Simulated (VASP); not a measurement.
# Run report: Mn3ZnN, single-point calculation (part 1 of 2)

- system: Mn3ZnN (5 atoms in the cell)
- method: Kohn-Sham DFT of a periodic cell, r2SCAN, VASP PAW PBE potentials, recommended, spin-polarised (VASP 6.6.1)

The structure derives from an entry of the Crystallography Open Database. It belongs to a series of runs on one base structure; here: grid = ENCUT=350 k=2x2x2 ISMEAR=0 SIGMA=0.05 PREC=Accurate EDIFF=1e-06 LREAL=False ADDGRID=False LASPH=True; atoms moved at random by about 0.1 A.

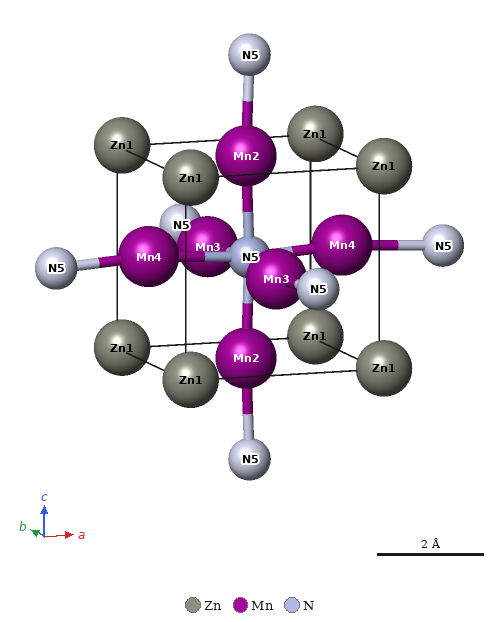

*The structure as given in the input (ball-and-stick view of the cell of the calculation, seen slightly off an axis; neighbours outside the cell are drawn fainter; atoms are numbered from 1 in the order of the input).*

INCAR
```
SYSTEM = Mn3ZnN
ADDGRID = .FALSE.
ALGO = Normal
EDIFF = 1E-6
ENCUT = 350
ISIF = 2
ISMEAR = 0
ISPIN = 2
LASPH = .TRUE.
LCHARG = .FALSE.
LMAXMIX = 4
LMIXTAU = .TRUE.
LORBIT = 11
LREAL = .FALSE.
LWAVE = .FALSE.
MAGMOM = 0 4 4 4 0
METAGGA = R2SCAN
NELM = 100
PREC = Accurate
SIGMA = 0.05
```

KPOINTS
```
k-points
0
G
  2 2 2
  0 0 0
```

POSCAR
```
Mn3ZnN
1.0
    3.9020000000      0.0000000000      0.0000000000
    0.0000000000      3.9020000000      0.0000000000
    0.0000000000      0.0000000000      3.9020000000
Zn Mn N
1 3 1
Direct
    0.0240130000     -0.0032280000      0.0035210000
    0.4905330000      0.5049660000      0.0037890000
    0.4787710000      0.0303070000      0.4714740000
   -0.0132280000      0.5058380000      0.5340580000
    0.5135100000      0.5189880000      0.5001960000
```

Launched with:
```bash
cat potpaw_PBE.64/Zn/POTCAR potpaw_PBE.64/Mn_pv/POTCAR potpaw_PBE.64/N/POTCAR > POTCAR
mpirun -np 1 vasp_std > vasp.out
```

OSZICAR
```
N       E                     dE             d eps       ncg     rms          rms(c)
DAV:   1     0.531745518929E+03    0.53175E+03   -0.25726E+04  1264   0.162E+03
DAV:   2    -0.270175116850E+02   -0.55876E+03   -0.52872E+03  1269   0.479E+02
DAV:   3    -0.775005947669E+02   -0.50483E+02   -0.49246E+02  1333   0.155E+02
DAV:   4    -0.786686900283E+02   -0.11681E+01   -0.11651E+01  1416   0.247E+01
DAV:   5    -0.786843323279E+02   -0.15642E-01   -0.15641E-01  1339   0.290E+00    0.294E+01
DAV:   6    -0.644074848970E+02    0.14277E+02   -0.40265E+01  1463   0.628E+01    0.186E+01
DAV:   7    -0.637624634309E+02    0.64502E+00   -0.51498E+00  1353   0.215E+01    0.121E+01
DAV:   8    -0.640543693128E+02   -0.29191E+00   -0.40060E-01  1382   0.566E+00    0.647E+00
DAV:   9    -0.640789501901E+02   -0.24581E-01   -0.11221E-01  1311   0.441E+00    0.192E+00
DAV:  10    -0.640788635267E+02    0.86663E-04   -0.45759E-02  1374   0.390E+00    0.966E-01
DAV:  11    -0.640775232426E+02    0.13403E-02   -0.97579E-03  1383   0.158E+00    0.177E-01
DAV:  12    -0.640778538615E+02   -0.33062E-03   -0.15421E-03  1346   0.329E-01    0.108E-01
DAV:  13    -0.640778799959E+02   -0.26134E-04   -0.12386E-04  1417   0.165E-01    0.606E-02
DAV:  14    -0.640778744288E+02    0.55671E-05   -0.53881E-05  1375   0.125E-01    0.338E-02
DAV:  15    -0.640778689347E+02    0.54941E-05   -0.12211E-05  1374   0.561E-02    0.124E-02
DAV:  16    -0.640778765109E+02   -0.75762E-05   -0.41468E-06  1296   0.297E-02    0.343E-03
DAV:  17    -0.640778809102E+02   -0.43993E-05   -0.10305E-06   849   0.101E-02    0.240E-03
DAV:  18    -0.640778795967E+02    0.13135E-05   -0.17192E-07   652   0.409E-03    0.931E-04
DAV:  19    -0.640778796388E+02   -0.42073E-07   -0.39430E-08   631   0.205E-03
   1 F= -.64077880E+02 E0= -.64077880E+02  d E =-.682602E-20  mag=    10.7500
```

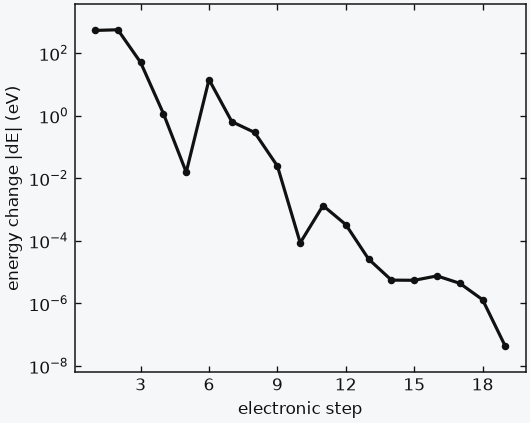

*Convergence of the self-consistent field: energy change |dE| against the electronic step.*

It takes 19 electronic steps. The density is held fixed in the first few steps, and dE rises again when its update begins.

Parts of OUTCAR
```
SYSTEM = Mn3ZnN
   EDIFF = 1E-6
   ENCUT = 350
   ISIF = 2
   ISMEAR = 0
   ISPIN = 2
   LASPH = .TRUE.
   LORBIT = 11
   LREAL = .FALSE.
   METAGGA = R2SCAN
   NELM = 100
   PREC = Accurate

 Found      8 irreducible k-points:

 Following reciprocal coordinates:
            Coordinates               Weight
  0.000000  0.000000  0.000000      1.000000
  0.500000  0.000000  0.000000      1.000000
  0.000000  0.500000  0.000000      1.000000
  0.000000  0.000000  0.500000      1.000000
  0.500000  0.500000  0.000000      1.000000
  0.000000  0.500000  0.500000      1.000000
   k-points           NKPTS =      8   k-points in BZ     NKDIM =      8   number of bands    NBANDS=     39
   number of dos      NEDOS =    301   number of ions     NIONS =      5
   total plane-waves  NPLWV =  13824
   dimension x,y,z NGX =    24 NGY =   24 NGZ =   24
   dimension x,y,z NGXF=    48 NGYF=   48 NGZF=   48
   ions per type =               1   3   1
   NGX,Y,Z   is equivalent  to a cutoff of  10.23, 10.23, 10.23 a.u.
   NGXF,Y,Z  is equivalent  to a cutoff of  20.45, 20.45, 20.45 a.u.
 SYSTEM =  Mn3ZnN
   PREC   = accura    normal or accurate (medium, high low for compatibility)
   ISTART =      0    job   : 0-new  1-cont  2-samecut
   ICHARG =      2    charge: 1-file 2-atom 10-const
   ISPIN  =      2    spin polarized calculation?
   LNONCOLLINEAR =      F non collinear calculations
   LSORBIT =      F    spin-orbit coupling
   LASPH  =      T    aspherical Exc in radial PAW
   ENCUT  =  350.0 eV  25.72 Ry    5.07 a.u.   5.95  5.95  5.95*2*pi/ulx,y,z
   NELM   =    100;   NELMIN=  2; NELMDL= -5     # of ELM steps
   EDIFF  = 0.1E-05   stopping-criterion for ELM
   LREAL  =      F    real-space projection
   EDIFFG = 0.1E-04   stopping-criterion for IOM
   NSW    =      0    number of steps for IOM
   IBRION =     -1    ionic relax: 0-MD 1-quasi-New 2-CG
   NFREE  =      0    steps in history (QN), initial steepest desc. (CG)
   ISIF   =      2    stress and relaxation
   ISYM   =      2    0-nonsym 1-usesym 2-fastsym
   POTIM  = 0.5000    time-step for ionic-motion
   TEBEG  =    0.0;   TEEND  =   0.0 temperature during run
   PSTRESS=    0.0 pullay stress
   NELECT =      56.0000    total number of electrons
   NUPDOWN=      -1.0000    fix difference up-down
   EMIN   =  10.00;   EMAX   =-10.00  energy-range for DOS
   EFERMI =   0.00;   METHOD = LEGACY
   ISMEAR =     0;   SIGMA  =   0.05  broadening in eV -4-tet -1-fermi 0-gaus
   EFERMI_NEDOS =   21; number of points for ismear=-14 and -15
   IALGO  =     38    algorithm
   IMIX   =      4    mixing-type and parameters
     AMIX     =   0.40;   BMIX     =  1.00
     AMIX_MAG =   1.60;   BMIX_MAG =  1.00
  volume/ion in A,a.u.               =      11.88        80.18
  Fermi-wavevector in a.u.,A,eV,Ry     =   1.605155  3.033303 35.055707  2.576522
  Thomas-Fermi vector in A             =   2.701546
   LORBIT       =     11    0 simple, 1 ext, 2 COOP (PROOUT), +10 PAW based schemes
   METAGGA = R2SCAN    functional components
   LHFCALC =     F    Hartree Fock is set to
   AEXX    =    0.0000 exact exchange contribution
   IVDW    =     0    specifies the selected vdW correction
   LEPSILON=     F    determine dielectric tensor
   LRPA    =     F    only Hartree local field effects (RPA)
 spin polarized calculation
 Gauss-broadening in eV      SIGMA  =   0.05
  energy-cutoff  :      350.00
  volume of cell :       59.41
 maximum number of plane-waves:       912
 NGX is ok and might be reduce to    24
   NGX = 11   NGY = 11   NGZ = 11

 number of electron      56.0000014 magnetization      10.7500050

 Free energy of the ion-electron system (eV)
  ---------------------------------------------------
  ext. energy  EPLUGINS =         0.00000000
  ---------------------------------------------------
  free energy    TOTEN  =       -64.07787964 eV

  energy without entropy =      -64.07787964  energy(sigma->0) =      -64.07787964

 E-fermi :   7.6665     XC(G=0): -13.6238     alpha+bet :-13.7728

 val. band max:        7.3498971634   @ k =   0.5000   0.0000   0.5000
 cond. band min:       8.0668048668   @ k =   0.0000   0.0000   0.5000
 fundamental gap:      0.7169077035
 Fermi energy:         7.6664917750

 spin component 1

 k-point     1 :       0.0000    0.0000    0.0000
  band No.  band energies     occupation
      1     -44.7623      1.00000
      2     -44.7570      1.00000
      3     -44.7377      1.00000
      4     -44.6152      1.00000
      5     -44.6082      1.00000
      6     -44.6011      1.00000
      7     -44.5695      1.00000
      8     -44.5590      1.00000
      9     -44.5524      1.00000
     10     -10.5933      1.00000
     11      -0.7379      1.00000
     12      -0.2555      1.00000
     13      -0.2460      1.00000
     14      -0.1151      1.00000
     15      -0.0974      1.00000
     16      -0.0862      1.00000
     17       2.1202      1.00000
     18       2.1492      1.00000
     19       2.2759      1.00000
     20       3.0096      1.00000
     21       3.2283      1.00000
     22       3.3554      1.00000
     23       3.5227      1.00000
     24       3.5475      1.00000
     25       5.1643      1.00000
     26       5.1767      1.00000
     27       5.2277      1.00000
     28       5.5662      1.00000
     29       5.6913      1.00000
     30       5.9476      1.00000
     31       5.9948      1.00000
     32       6.0487      1.00000
     33       6.0833      1.00000
     34       8.8452      0.00000
     35      10.7719      0.00000
     36      10.8270      0.00000
     37      10.8500      0.00000
     38      13.4917      0.00000
     39      13.5843      0.00000

 k-point     2 :       0.5000    0.0000    0.0000
  band No.  band energies     occupation
      1     -44.7382      1.00000
      2     -44.7258      1.00000
      3     -44.6735      1.00000
      4     -44.6585      1.00000
      5     -44.6378      1.00000
      6     -44.6098      1.00000
      7     -44.5876      1.00000
      8     -44.5771      1.00000
      9     -44.5626      1.00000
     10     -10.0686      1.00000
     11      -0.9123      1.00000
     12      -0.1311      1.00000
     13      -0.0987      1.00000
     14      -0.0895      1.00000
     15      -0.0456      1.00000
     16       0.0938      1.00000
     17       1.4966      1.00000
     18       1.5630      1.00000
     19       1.7979      1.00000
     20       2.1555      1.00000
     21       3.1149      1.00000
     22       3.4844      1.00000
     23       3.5482      1.00000
     24       4.2463      1.00000
     25       4.6854      1.00000
     26       4.8040      1.00000
     27       5.0895      1.00000
     28       5.2159      1.00000
     29       5.2972      1.00000
     30       5.6112      1.00000
     31       5.9564      1.00000
     32       6.3805      1.00000
     33       6.5813      1.00000
     34       9.2348      0.00000
     35       9.7618      0.00000
     36      12.2861      0.00000
     37      12.4517      0.00000
     38      14.3346      0.00000
     39      15.2576      0.00000

 k-point     3 :       0.0000    0.5000    0.0000
  band No.  band energies     occupation
      1     -44.7415      1.00000
      2     -44.7393      1.00000
      3     -44.6662      1.00000
      4     -44.6425      1.00000
      5     -44.6215      1.00000
      6     -44.6089      1.00000
      7     -44.5904      1.00000
      8     -44.5859      1.00000
      9     -44.5747      1.00000
     10     -10.0806      1.00000
     11      -0.8870      1.00000
     12      -0.1289      1.00000
     13      -0.1031      1.00000
     14      -0.0772      1.00000
     15      -0.0521      1.00000
     16       0.1179      1.00000
     17       1.5301      1.00000
     18       1.6200      1.00000
     19       1.7952      1.00000
     20       2.1498      1.00000
     21       3.1864      1.00000
     22       3.4749      1.00000
     23       3.4861      1.00000
     24       4.2280      1.00000
     25       4.7035      1.00000
     26       4.7707      1.00000
     27       5.1080      1.00000
     28       5.2227      1.00000
     29       5.2925      1.00000
     30       5.4717      1.00000
     31       5.9909      1.00000
     32       6.4111      1.00000
     33       6.5488      1.00000
     34       9.0647      0.00000
     35       9.8027      0.00000
     36      12.3459      0.00000
     37      12.4906      0.00000
     38      14.2765      0.00000
     39      15.0951      0.00000

 k-point     4 :       0.0000    0.0000    0.5000
  band No.  band energies     occupation
      1     -44.7330      1.00000
      2     -44.7228      1.00000
      3     -44.6776      1.00000
      4     -44.6459      1.00000
      5     -44.6360      1.00000
      6     -44.6274      1.00000
      7     -44.5932      1.00000
      8     -44.5712      1.00000
      9     -44.5639      1.00000
     10     -10.0583      1.00000
     11      -0.9429      1.00000
     12      -0.1364      1.00000
     13      -0.0961      1.00000
     14      -0.0915      1.00000
     15      -0.0520      1.00000
     16       0.0898      1.00000
     17       1.5226      1.00000
     18       1.6180      1.00000
     19       1.7277      1.00000
     20       2.1212      1.00000
     21       3.2368      1.00000
     22       3.5044      1.00000
     23       3.5551      1.00000
     24       4.1806      1.00000
     25       4.7544      1.00000
     26       4.8812      1.00000
     27       4.9460      1.00000
     28       5.0161      1.00000
     29       5.2229      1.00000
     30       5.4990      1.00000
     31       5.9967      1.00000
     32       6.6096      1.00000
     33       6.7439      1.00000
     34       9.1013      0.00000
     35       9.8179      0.00000
     36      12.3395      0.00000
     37      12.4095      0.00000
     38      14.2976      0.00000
     39      15.1467      0.00000

 k-point     5 :       0.5000    0.5000    0.0000
  band No.  band energies     occupation
      1     -44.7742      1.00000
      2     -44.7000      1.00000
      3     -44.6857      1.00000
      4     -44.6577      1.00000
      5     -44.6424      1.00000
      6     -44.6101      1.00000
      7     -44.5941      1.00000
      8     -44.5719      1.00000
      9     -44.5413      1.00000
     10      -9.5475      1.00000
     11      -0.6634      1.00000
     12      -0.6529      1.00000
     13      -0.1145      1.00000
     14      -0.0412      1.00000
     15      -0.0285      1.00000
     16      -0.0213      1.00000
     17       0.1382      1.00000
     18       0.9463      1.00000
     19       1.9452      1.00000
     20       3.2617      1.00000
     21       3.3180      1.00000
     22       3.7297      1.00000
     23       4.0603      1.00000
     24       4.0994      1.00000
     25       4.3481      1.00000
     26       4.3812      1.00000
     27       4.8255      1.00000
     28       5.0322      1.00000
     29       5.3916      1.00000
     30       5.6274      1.00000
     31       6.3367      1.00000
     32       6.6779      1.00000
     33       6.6989      1.00000
     34       7.2484      1.00000
     35      11.0432      0.00000
     36      11.4950      0.00000
     37      11.8008      0.00000
     38      14.8616      0.00000
     39      15.1456      0.00000
```

Cost: the r2SCAN single point behind this (5 atoms in its input) took 68 s of wall time on one MPI rank of Intel Xeon Platinum 8259CL (Skylake/Cascade Lake). The host was shared with other jobs.
